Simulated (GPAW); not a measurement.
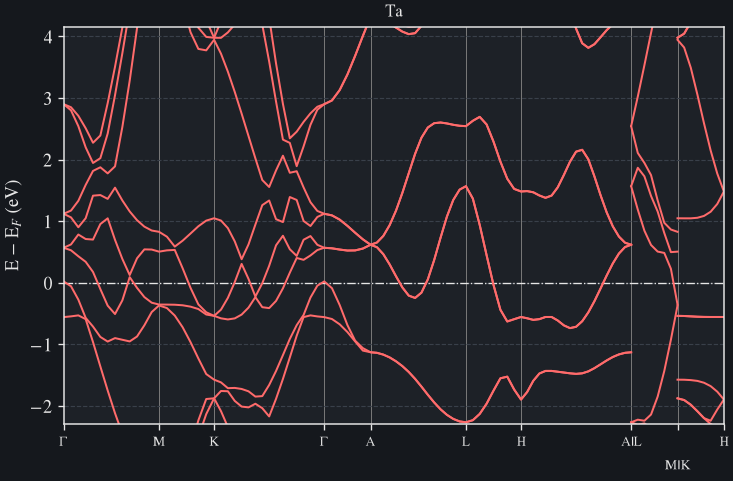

Band structure. Energies are counted from the Fermi level.

**Which Bravais lattice do the labels of the path belong to?**

A hexagonal (primitive) lattice: the path Γ–M–K–Γ–A–L–H–A|L–M|K–H runs through the special points of its Brillouin zone.

Structure: hcp Ta, space group P6_3/mmc (No. 194), 2 atoms in the cell; a = 2.900 Å, c = 5.166 Å (hexagonal axes).

Computed with GPAW 26.7.0: LDA, the program's PAW data sets (release 1.2.1) made for this functional, no spin polarisation, no spin-orbit coupling, 9×9×4 k mesh, 600 eV cutoff, Fermi-Dirac smearing of 0.05 eV.

**Metal, semiconductor or insulator?**

A metal: bands cross the Fermi level along this path.

**Which levels at A lie nearest to the Fermi level?**

At A the nearest levels lie 1.13 eV below and 0.62 eV above the Fermi level.

Spin-orbit coupling is left out, which matters for Ta. The k mesh is thin for a metal, so its Fermi level is uncertain. The cell is at −12 GPa in this functional. This isn't the form of Ta at room conditions, which is bcc. Bands are joined in order of energy, so crossings between the computed points show as kinks or gaps.

Time and hardware: the LDA band structure behind this (2 atoms in its input) took 53 s (wall time) on one thread of Arm Neoverse V2. The host was shared with other jobs.
